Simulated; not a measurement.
# SnF3: guest atoms put in

The task, for SnF3: test it as a host for Cu.

The COD cell was measured well above room temperature, so it is larger than a cold one.

Computed with an electronic-structure code (DFT r2SCAN, scalar-relativistic, plane waves, PAW, unless a step's input says otherwise).

1 further run of the same task is left out (set aside as unsound or not needed).

## 1. The starting structure

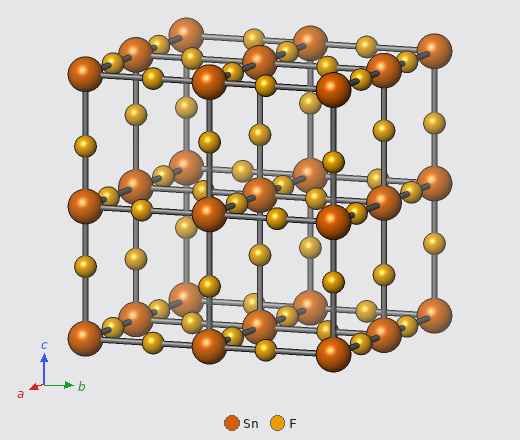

Start, viewed slightly off an axis; tin orange, fluorine amber. Atoms on the faces are drawn again on the opposite ones. The cell drawn here is the conventional one.

Structure file:

```xyz
8
Lattice="0.0000 4.3523 4.3523 4.3523 0.0000 4.3523 4.3523 4.3523 0.0000" Properties=species:S:1:pos:R:3 pbc="T T T"
Sn    0.0000    0.0000    0.0000
Sn    4.3523    4.3523    4.3523
F     2.3738    4.3523    4.3523
F     4.3523    2.3738    4.3523
F     6.3308    4.3523    4.3523
F     4.3523    6.3308    4.3523
F     4.3523    4.3523    2.3738
F     4.3523    4.3523    6.3308
```

It is the result of an earlier relaxation at this level (volume 20.61 Å³/atom; gap on the mesh: 3.39 eV).

Its energy, with the smearing taken to zero, is -16938.9649 eV for the 8-atom cell on a 4×4×4 mesh; differences below count from it.

## 2. Next: 2 Cu put on empty site 1 in one host cell

The empty site lies 3.08 Å from the nearest host atom; the cell of 1 host cell is widened for the start only if the site is tight.

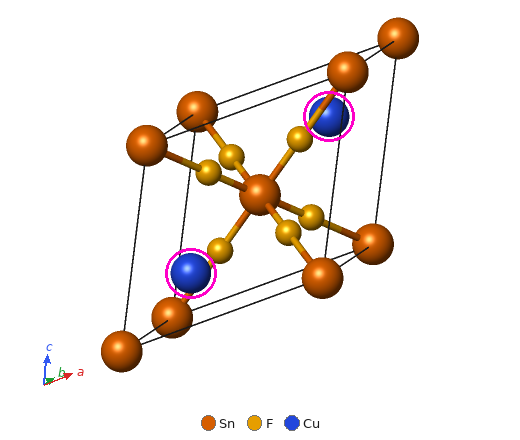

The cell before any run, seen slightly off an axis (tin orange, fluorine amber, copper blue). One cell is drawn; atoms on the faces stand again on the opposite ones. Ringed: Cu9, Cu10.

## 3. Probe: one point at the start

The input, input.yaml:

```yaml
crystal:
  lattice:
    - [0.0, 4.3522805724, 4.3522805724]
    - [4.3522805724, 0.0, 4.3522805724]
    - [4.3522805724, 4.3522805724, 0.0]
  atoms:
    - { symbol: Sn, position: [0.0, 0.0, 0.0] }
    - { symbol: Sn, position: [0.5, 0.5, 0.5] }
    - { symbol: F, position: [0.7272979829, 0.2727020171, 0.2727020171] }
    - { symbol: F, position: [0.2727020171, 0.7272979829, 0.2727020171] }
    - { symbol: F, position: [0.2727020171, 0.7272979829, 0.7272979829] }
    - { symbol: F, position: [0.7272979829, 0.2727020171, 0.7272979829] }
    - { symbol: F, position: [0.2727020171, 0.2727020171, 0.7272979829] }
    - { symbol: F, position: [0.7272979829, 0.7272979829, 0.2727020171] }
    - { symbol: Cu, position: [0.25, 0.25, 0.25], spin: 1.0 }
    - { symbol: Cu, position: [0.75, 0.75, 0.75], spin: 1.0 }
basis:
  ecutwfc: 500
kpoints:
  mp_grid: { grid: [4, 4, 4] }
hamiltonian:
  xc: r2scan
scf:
  occupations: { method: gaussian, width: 0.1 }
  lower_state_search: "off"
output:
  forces: true
  stress: true
  eigenvalues: true
  populations: true
magnetization:
  spin_polarized: true
```

The run is started by

```
> dft run input.yaml --threads 2 --pin off --max-ram 5120MiB --backend cpu --events-out ev --progress --plain --runs-dir out
```

Standard output, shortened:

```text
Warning: RAYON_NUM_THREADS=2 ignored (pool sized by the plan → 2); use --threads N
[...]
Pseudopotentials: kind: paw
Pseudopotential: Sn, paw, valence charge 14, recommended cutoff 500 eV (meta_gga), Sn.paw
Pseudopotential: F, paw, valence charge 7, recommended cutoff 500 eV (meta_gga), F.paw
Pseudopotential: Cu, paw, valence charge 19, recommended cutoff 500 eV (meta_gga), Cu.paw
Functional definition: r2SCAN
[...]
Crystal: 10 atoms, lattice volume = 164.885 Å³
Basis set: ecut = 500 eV, 4279 PW (Γ), exchange–correlation on 180×180×180 points (64 copies of the dense FFT grid, shifted against one another)
Bands: 66, of which v1, the nominal top of the filled ones, is band 54 counted from 1 (53 counted from 0)
Symmetry: 48 space group operations
Space group: Fm-3m (ITA 225), of the structure as read, at distance tolerance 5.5e-5 Å
[...]
WARN: the starting moments were not kept: the SCF closed with an absolute magnetisation of 3.8e-4 μB, where they sum to 2 μB in size (2 sites). That is at most 0.1 of that sum. Measured as dr2_m measures the in/out step, that magnetisation stands 6.3e-9 eV from none, at or under the [...]
  atom   5  F      0.09255539    -0.00000000     0.00000000
  atom   6  F      0.00000000     0.09255539    -0.00000000
  atom   7  F      0.00000000     0.00000000    -0.09255539
  atom   8  F      0.00000000     0.00000000     0.09255539
[...]
--- Stress (GPa, compression-positive) ---
        3.358915      -0.000000       0.000000
       -0.000000       3.358915       0.000000
        0.000000      -0.000000       3.358915
  P = ⅓ Tr σ = 3.3589 GPa (33.589 kbar)
--- Band table (eV; the first three rows and the last of 16) ---
[...]
--- Löwdin populations: 10 sites ---
  site symbol       q [e]    m [muB]
     0     Sn     13.0284     0.0000
     1     Sn     12.0196    -0.0000
     2      F      7.5404     0.0000
     3      F      7.5404     0.0000
     4      F      7.5404     0.0000
     5      F      7.5404     0.0000
     6      F      7.5404     0.0000
     7      F      7.5404     0.0000
     8     Cu     18.7125     0.0001
     9     Cu     18.7125     0.0001
  spilling = 0.002636 (of n_electrons = 108.000000)
```

It took 34 s on 2 threads of Arm Neoverse V1, shared host; peak memory 0.98 GiB.

Read-out: pressure 3.4 GPa, largest force 0.09 eV/Å, gap on this mesh none (metal). With stress or forces this large, a rough relaxation on a coarse mesh goes ahead of the careful one.

## 4. A loose first relaxation

input.yaml, as its differences from that of step 3:

```diff
@@ -14,4 +14,4 @@
     - { symbol: F, position: [0.7272979829, 0.7272979829, 0.2727020171] }
-    - { symbol: Cu, position: [0.25, 0.25, 0.25], spin: 1.0 }
-    - { symbol: Cu, position: [0.75, 0.75, 0.75], spin: 1.0 }
+    - { symbol: Cu, position: [0.25, 0.25, 0.25] }
+    - { symbol: Cu, position: [0.75, 0.75, 0.75] }
 basis:
@@ -24,3 +24,2 @@
   occupations: { method: gaussian, width: 0.1 }
-  lower_state_search: "off"
 output:
@@ -29,4 +28,6 @@
   eigenvalues: true
-  populations: true
-magnetization:
-  spin_polarized: true
+relax:
+  adjacent_minimum: "off"
+  f_tol: 0.0325
+  max_steps: 70
+  cell: { stress_tol: 0.24 }
```

The run is started by

```
> dft run input.yaml --threads 2 --pin off --max-ram 5120MiB --backend cpu --events-out ev --progress --plain --runs-dir out
```

Standard output, shortened:

```text
Warning: RAYON_NUM_THREADS=2 ignored (pool sized by the plan → 2); use --threads N
[...]
Pseudopotentials: kind: paw
Pseudopotential: Sn, paw, valence charge 14, recommended cutoff 500 eV (meta_gga), Sn.paw
Pseudopotential: F, paw, valence charge 7, recommended cutoff 500 eV (meta_gga), F.paw
Pseudopotential: Cu, paw, valence charge 19, recommended cutoff 500 eV (meta_gga), Cu.paw
Functional definition: r2SCAN
[...]
Crystal: 10 atoms, lattice volume = 164.885 Å³
[...]
relax step   4: F+E_penalty+E_count = -30194.65700564 eV  Δ(F+E_penalty+E_count) = -4.243e-4 eV  max|allowed force component| = 1.271e-3 eV/Å  Δτ_max = 0.0030 Å  P = +0.006 GPa  Ω = 173.725 Å³  energy of the carried Pulay correction = -6.058e-3 eV  (6 SCF iters, dr2 threshold 1.21e-7 eV, accepted)
[...]
```

## 5. The log goes on: 2 Cu put on empty site 1 of 1 host cells, relaxed

Output, continued:

```text
SCF iter   1: F=—  HF=-30194.662182 eV  |F-HF|=—  |Δ(HF+E_count)|=         —  Δρ=3.06e-4  dr2=8.71e-6  dr2_τ=2.09e-5  ethr=3.32e-8  ⟨swp⟩=4.0  Hψ=3668  notcnv=0
preconditioner: auto → LDOS  [insulator: Δε(μ)=0.261 eV  Ē_g=15.839 eV  σ=0.100 eV  W_gap=0.54  n_scr=58 (ndim 8)  ℏωp=27.0 eV  f_vac=0.089  D(μ)=2.64/eV (n_scr^D=14)  ε∞_Penn≈3.9  β→1.0]
SCF iter   2: F=—  HF=-30194.662527 eV  |F-HF|=—  |Δ(HF+E_count)|=   3.45e-4  Δρ=1.24e-4  dr2=1.50e-5  dr2_τ=1.77e-7  ethr=8.06e-9  ⟨swp⟩=2.0  Hψ=956  notcnv=0
SCF iter   3: F=—  HF=-30194.662534 eV  |F-HF|=—  |Δ(HF+E_count)|=   7.02e-6  Δρ=2.02e-4  dr2=4.17e-5  dr2_τ=3.11e-7  ethr=8.06e-9  ⟨swp⟩=2.1  Hψ=959  notcnv=0  recentre
SCF iter   4: F=—  HF=-30194.662521 eV  |F-HF|=—  |Δ(HF+E_count)|=   1.25e-5  Δρ=7.37e-6  dr2=3.37e-8  dr2_τ=4.20e-8  ethr=8.06e-9  ⟨swp⟩=2.0  Hψ=953  notcnv=0
SCF iter   5: F=—  HF=-30194.662521 eV  |F-HF|=—  |Δ(HF+E_count)|=   1.55e-7  Δρ=1.69e-6  dr2=5.02e-9  dr2_τ=6.66e-10  ethr=3.12e-11  ⟨swp⟩=2.1  Hψ=760  notcnv=0
SCF iter   6: F=-30194.662521 eV  HF=-30194.662521 eV  |F-HF|=3.64e-11  |Δ(HF+E_count)|=   2.17e-9  Δρ=5.76e-7  dr2=5.36e-10  dr2_τ=1.17e-10  ethr=2.13e-12  ⟨swp⟩=5.8  Hψ=2045  notcnv=0
SCF 5 converged in 6 iterations: F = -30194.662521 eV  dr2 = 5.36e-10
relax step   5: F+E_penalty+E_count = -30194.66252127 eV  Δ(F+E_penalty+E_count) = -5.516e-3 eV  max|allowed force component| = 1.021e-3 eV/Å  Δτ_max = 0.0000 Å  P = -0.017 GPa  Ω = 173.725 Å³  stress off target by 1.73e-2 GPa  SCF on the basis re-selected at this cell (its energy is not comparable with the rows above)  (6 SCF iters)
basis re-selected at this cell: Δ(F+E_penalty+E_count) = -5.516e-3 eV, ΔP = -0.023 GPa vs the last step (what re-selecting the basis moved, of the pressure what is left beyond the Pulay correction that the steps carried, after the strain that the cell walked since its last selection, with what the two solves' SCF thresholds leave and, on support functions, any second-order correction that the steps lacked; it is no measure of the basis error at this ecutwfc). The dense FFT grid was sized anew with the basis: this SCF ran on 48×48×48 points, the steps before it on 45×45×45, so part of this shift can come from that change (see relax.cell in the input reference). This SCF's stress stands 1.73e-2 GPa from its target on what of the cell is left free (relax.cell.stress_tol is 2.40e-1 GPa) and its largest allowed force component is 1.02e-3 eV/Å (relax.f_tol is 3.25e-2 eV/Å): within both
SCF converged after 6 iterations
Free energy (F): -30194.662521 eV
Harris-Foulkes:  -30194.662521 eV  (|F-HF|=3.64e-11)
Internal energy: -30194.649349 eV  (E = F + TS)
E sigma→0 (E₀):  -30194.655935 eV
Entropy (-TS):   -0.013173 eV (-1.317 meV/atom)
Fermi energy:    6.621883 eV
--- Per-component energies (eV) ---
  E_band       = -1685.323914
  E_kinetic    = 2220.296766
  E_local      = -16744.962265  (includes V_loc(G=0)·N_el)
  E_nonlocal   = 1213.398035
  E_hartree    = 7448.918061
  E_xc         = -1377.297954
  E_vxc        = -1131.990412  (∫ρ·V_xc dr)
  E_paw        = -12944.233102  (= ΣΔE_a)
  E_vpaw       = -2219.899954  (= ΣTr[D̂ρ^β])
  E_aug_tail   = 0.006228  (compensation charges beyond the density's cutoff)
  E_vtau       = 79.991904  (kinetic-family band-sum trace: ∫τ·v_τ [+ j·A + Jᵃ·Aᵃ] dr)
  E_ewald      = -10011.455192
  E_core_change = 0.680075  (= ΣΔE_core)
  E_smearing   = -0.013173  (= −TS)
  E_closure    = 0.000000  (closes the sum)
  Σ components = -30194.662521   (vs F -30194.662521, Δ=0.00e0)
--- Forces (eV/Å), atoms counted from 1 ---
  atom   1  Sn     0.00000000    -0.00000000    -0.00000000
  atom   2  Sn     0.00000000     0.00000000     0.00000000
  atom   3  F     -0.00102125    -0.00000000    -0.00000000
  atom   4  F     -0.00000000    -0.00102125    -0.00000000
  atom   5  F      0.00102125     0.00000000     0.00000000
  atom   6  F      0.00000000     0.00102125     0.00000000
  atom   7  F     -0.00000000    -0.00000000    -0.00102125
  atom   8  F      0.00000000     0.00000000     0.00102125
  atom   9  Cu     0.00000000     0.00000000     0.00000000
  atom  10  Cu    -0.00000000    -0.00000000    -0.00000000
  max |Σ_I F_I| component: 4.95e-17 eV/Å
--- Stress (GPa, compression-positive) ---
       -0.017275      -0.000000      -0.000000
       -0.000000      -0.017275      -0.000000
       -0.000000      -0.000000      -0.017275
  P = ⅓ Tr σ = -0.0173 GPa (-0.173 kbar)
--- Band table (eV; the first three rows and the last of 8) ---
  k-point 0: bands = ["-108.2724", "-108.2724", "-64.1714", "-64.1714", "-64.1714", "-64.1714", "-64.1714", "-64.1714", "-20.6044", "-20.6044", "-20.4683", "-20.0002", "-20.0002", "-20.0002", "-17.3397", "-17.3397", "-17.3397", "-16.9024", "-16.9024", "-16.7148", "-16.7148", "-16.7148", "-16.3280", "-16.3280", "-4.9207", "-2.2000", "-2.2000", "-2.2000", "-0.5435", "-0.5435", "-0.5435", "-0.0116", "-0.0116", "0.1837", "0.1837", "0.1837", "0.3121", "0.3121", "0.3121", "0.7859", "0.7859", "0.7859", "1.1212", "5.0426", "5.0426", "5.0488", "5.0488", "5.0488", "5.1238", "5.1238", "5.1238", "5.1805", "5.1805", "5.8153", "7.0000", "9.0079", "9.0079", "9.0079", "9.3588", "11.3084", "11.3084", "11.3084", "12.9754", "12.9754", "12.9754"]
  k-point 1: bands = ["-108.2724", "-108.2724", "-64.1714", "-64.1714", "-64.1714", "-64.1714", "-64.1714", "-64.1714", "-20.5980", "-20.5980", "-20.4455", "-20.0259", "-20.0132", "-20.0132", "-17.3397", "-17.3397", "-17.3397", "-16.8188", "-16.8188", "-16.7148", "-16.7148", "-16.7148", "-16.4100", "-16.4100", "-4.6620", "-2.6996", "-2.0006", "-2.0006", "-0.5498", "-0.4826", "-0.4826", "-0.2403", "-0.2358", "-0.2358", "0.1447", "0.1447", "0.2757", "0.2757", "0.3518", "0.7036", "0.7036", "0.7425", "2.0283", "5.0628", "5.0702", "5.0702", "5.0855", "5.0855", "5.1331", "5.1354", "5.1354", "5.1727", "5.1727", "5.8915", "6.9603", "8.1411", "9.1744", "9.1744", "10.0779", "11.4697", "11.4697", "11.8312", "12.5526", "12.5526", "13.0531"]
  k-point 2: bands = ["-108.2724", "-108.2724", "-64.1714", "-64.1714", "-64.1714", "-64.1714", "-64.1714", "-64.1714", "-20.5913", "-20.5913", "-20.4195", "-20.0548", "-20.0265", "-20.0265", "-17.3396", "-17.3396", "-17.3396", "-16.7148", "-16.7148", "-16.7148", "-16.6503", "-16.6503", "-16.5770", "-16.5770", "-4.2051", "-3.3709", "-1.7140", "-1.7140", "-0.6581", "-0.6581", "-0.5174", "-0.4746", "-0.2686", "-0.2686", "0.0064", "0.0064", "0.2939", "0.2939", "0.4032", "0.6296", "0.6296", "0.6874", "2.7829", "5.1013", "5.1013", "5.1087", "5.1164", "5.1164", "5.1512", "5.1540", "5.1540", "5.1569", "5.1569", "5.7480", "6.7464", "7.9952", "9.3440", "9.3440", "11.0786", "11.3782", "11.3782", "11.5229", "12.2909", "12.9143", "12.9143"]
  k-point 7: bands = ["-108.2724", "-108.2724", "-64.1714", "-64.1714", "-64.1714", "-64.1714", "-64.1714", "-64.1714", "-20.6187", "-20.5952", "-20.4295", "-20.0355", "-20.0037", "-20.0037", "-17.3396", "-17.3396", "-17.3395", "-16.7899", "-16.7884", "-16.7148", "-16.7148", "-16.7147", "-16.4564", "-16.4495", "-4.0380", "-2.9289", "-2.0295", "-2.0295", "-1.1310", "-0.5524", "-0.5524", "-0.4523", "-0.1454", "-0.0868", "-0.0868", "0.1119", "0.2213", "0.2213", "0.2220", "0.4985", "0.6508", "0.6508", "3.2930", "5.1182", "5.1184", "5.1184", "5.1396", "5.1520", "5.1520", "5.1542", "5.1612", "5.1647", "5.1647", "6.6289", "6.6289", "7.2737", "9.6499", "9.6499", "9.9466", "10.4850", "11.9764", "12.4528", "12.4528", "12.7355", "13.1158"]
--- Relaxed structure (4 steps of the walk, 4 accepted, 1 SCFs on fresh bases) ---
  F+E_penalty+E_count = -30194.66252127 eV   max|allowed force component| = 1.021e-3 eV/Å   (the final SCF, on the basis selected at the relaxed cell)
  cell:  # Å, volume = 173.7252 Å³
    - [5.604909236185149e-34, 4.428713780297859, 4.428713780297859]
    - [4.428713780297859, 3.948913325494083e-34, 4.428713780297859]
    - [4.428713780297859, 4.428713780297859, 6.369215041119491e-35]
  atoms:
    - { symbol: Sn, position: [2.2420014955490023e-19, 3.487557881964724e-20, -3.487557881965222e-20] }
    - { symbol: Sn, position: [0.5, 0.5, 0.5] }
    - { symbol: F, position: [0.7256749138023808, 0.27432508619761914, 0.2743250861976192] }
    - { symbol: F, position: [0.27432508619761914, 0.7256749138023808, 0.2743250861976192] }
    - { symbol: F, position: [0.2743250861976191, 0.7256749138023809, 0.725674913802381] }
    - { symbol: F, position: [0.7256749138023809, 0.2743250861976191, 0.725674913802381] }
    - { symbol: F, position: [0.27432508619761914, 0.27432508619761914, 0.7256749138023808] }
    - { symbol: F, position: [0.7256749138023809, 0.7256749138023809, 0.2743250861976191] }
    - { symbol: Cu, position: [0.25, 0.25, 0.25] }
    - { symbol: Cu, position: [0.75, 0.75, 0.75] }
```

Wall time 38 s (2 threads of Arm Neoverse V1, shared host); peak memory 1 GiB.

Step by step:

```csv
step,energy from step 1 (eV/cell),largest force component (eV/Å),pressure (GPa),volume (Å³)
1,0.0000,0.0925,3.36,164.88
2,-0.0766,0.0874,0.17,173.84
3,-0.0778,0.0440,0.09,173.77
4,-0.0782,0.0013,0.01,173.73
5,-0.0837,0.0010,-0.02,173.73
```

Step 1 is the start. Step 5 repeats the geometry before on a plane-wave basis chosen anew for that cell, so the energy can jump there without any move; the table keeps such jumps.

| input's cell | before | after | change |
| --- | --- | --- | --- |
| a (Å) | 6.155 | 6.263 | +1.8 % |
| b (Å) | 6.155 | 6.263 | +1.8 % |
| c (Å) | 6.155 | 6.263 | +1.8 % |
| volume (Å³/atom) | 16.49 | 17.37 | +5.4 % |

The largest move, 0.01 Å, apart from the change of the cell, is shared by several atoms, F3 among them.

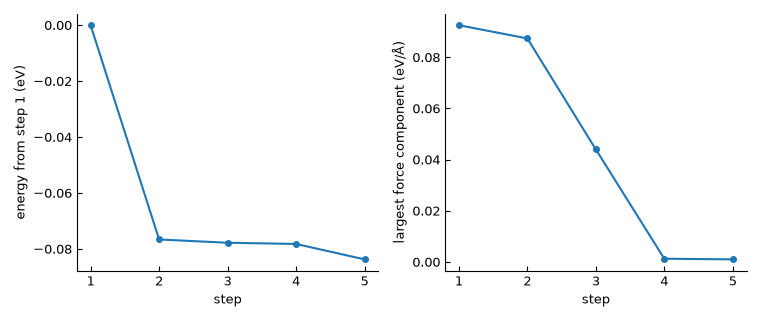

How energy and force went from step to step.

## 6. The relaxation

The input, input.yaml:

```yaml
crystal:
  lattice:
    - [0.0, 4.4287137803, 4.4287137803]
    - [4.4287137803, 0.0, 4.4287137803]
    - [4.4287137803, 4.4287137803, 0.0]
  atoms:
    - { symbol: Sn, position: [0.0, 0.0, 0.0] }
    - { symbol: Sn, position: [0.5, 0.5, 0.5] }
    - { symbol: F, position: [0.7256749138, 0.2743250862, 0.2743250862] }
    - { symbol: F, position: [0.2743250862, 0.7256749138, 0.2743250862] }
    - { symbol: F, position: [0.2743250862, 0.7256749138, 0.7256749138] }
    - { symbol: F, position: [0.7256749138, 0.2743250862, 0.7256749138] }
    - { symbol: F, position: [0.2743250862, 0.2743250862, 0.7256749138] }
    - { symbol: F, position: [0.7256749138, 0.7256749138, 0.2743250862] }
    - { symbol: Cu, position: [0.25, 0.25, 0.25] }
    - { symbol: Cu, position: [0.75, 0.75, 0.75] }
basis:
  ecutwfc: 500
kpoints:
  mp_grid: { grid: [6, 6, 6] }
hamiltonian:
  xc: r2scan
scf:
  occupations: { method: gaussian, width: 0.1 }
output:
  forces: true
  stress: true
  eigenvalues: true
  write_density: true
  write_potential: true
  elf: true
  volumetric_format: npy
relax:
  adjacent_minimum: "off"
  f_tol: 0.025
  max_steps: 70
  cell: { stress_tol: 0.12 }
```

The run is started by

```
> dft run input.yaml --threads 2 --pin off --max-ram 5120MiB --backend cpu --events-out ev --progress --plain --runs-dir out
```

Standard output, shortened:

```text
Warning: RAYON_NUM_THREADS=2 ignored (pool sized by the plan → 2); use --threads N
[...]
Pseudopotentials: kind: paw
Pseudopotential: Sn, paw, valence charge 14, recommended cutoff 500 eV (meta_gga), Sn.paw
Pseudopotential: F, paw, valence charge 7, recommended cutoff 500 eV (meta_gga), F.paw
Pseudopotential: Cu, paw, valence charge 19, recommended cutoff 500 eV (meta_gga), Cu.paw
Functional definition: r2SCAN
[...]
Crystal: 10 atoms, lattice volume = 173.725 Å³
[...]
relax step   3: F+E_penalty+E_count = -30194.66954736 eV  Δ(F+E_penalty+E_count) = +1.145e-4 eV  max|allowed force component| = 1.172e-2 eV/Å  Δτ_max = 0.0000 Å  P = +0.041 GPa  Ω = 173.580 Å³  stress off target by 4.12e-2 GPa  SCF on the basis re-selected at this cell (its energy is not [...]
```

(Part 1 of 3 ends here.)
